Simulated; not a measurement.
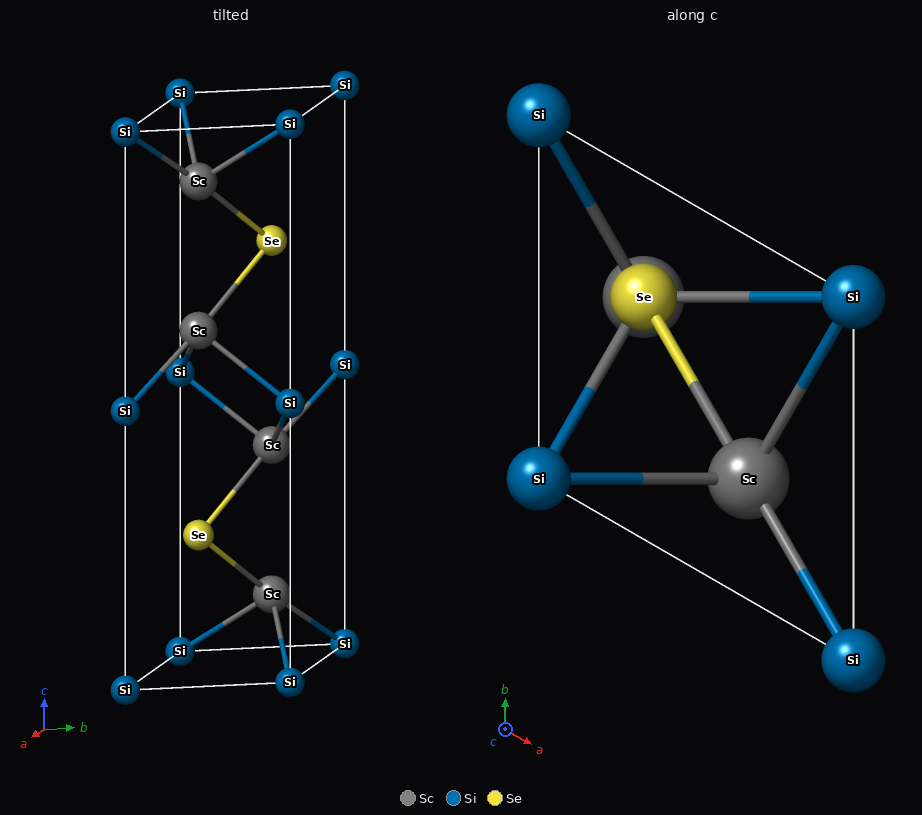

The crystal in a ball-and-stick representation, seen slightly off an axis and along the c axis. Thin lines show the conventional unit cell, with boundary atoms drawn in all their periodic places. Cell: a = 3.83 Å, b = 3.83 Å, c = 13.13 Å, α = 90.00°, β = 90.00°, γ = 120.00°.

It goes back to a structure type filled with these elements by a generator (whether the compound takes this form wasn't checked). Earlier steps of the study, as a rule a relaxation of our own, may have changed the cell and positions, so they can lie some per cent off the listed ones. An electronic-structure calculation with the program was run on it.

Describe the arrangement of the atoms.

It has the composition Sc$_{2}$SiSe. Space group P6_3/mmc (No. 194), lattice primitive hexagonal. One cell contains 4 Sc, 2 Si, 2 Se, 8 atoms in all. The neighbours of Sc are three Si and three Se in an octahedral arrangement (about 2.7 Å to Si, 2.8 Å to Se). Si is coordinated by six Sc in an octahedral arrangement at about 2.7 Å. The coordination shell of Se holds six Sc in a trigonal prismatic arrangement at about 2.8 Å. The bonds build a three-dimensional framework.

Computational set-up: unnamed code, DFT PBE, scalar-relativistic, plane waves, PAW, plane-wave cutoff 420 eV, the zone sampled with 12×12×4 points, Gaussian smearing of 0.1 eV, no spin polarisation.

Is it conducting or gapped at this level?

A metal: bands cross the Fermi level.

List the Bader charges.

Sc +1.52 e; Si -1.73 e; Se -1.31 e.

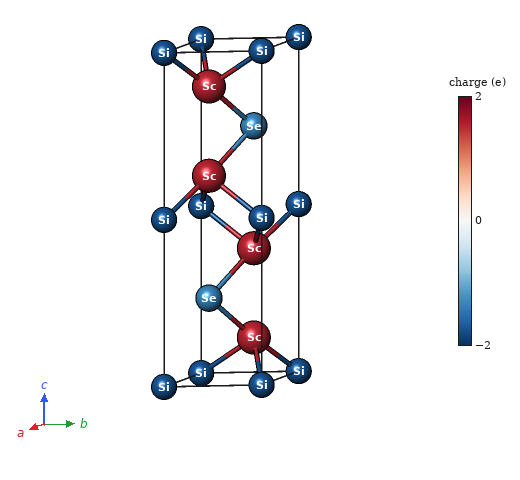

The atoms coloured by those charges. The run's cell of 8 atoms is drawn.

Is this an equilibrium geometry for the method given?

Yes. All forces vanish to within 0.01 eV/Å. The pressure is 0.0 GPa, close to zero.

Timing: the PBE single point behind this (8 atoms in its input) needed 2.7 min of wall time on one thread of Arm Neoverse V2, with a peak memory of 0.99 GiB. Command: `dft run input.yaml --threads 1 --pin off --max-ram 2560MiB --backend cpu --events-out ev --progress --plain --runs-dir out`. The host was shared, so the time is rough. The program was a development build.
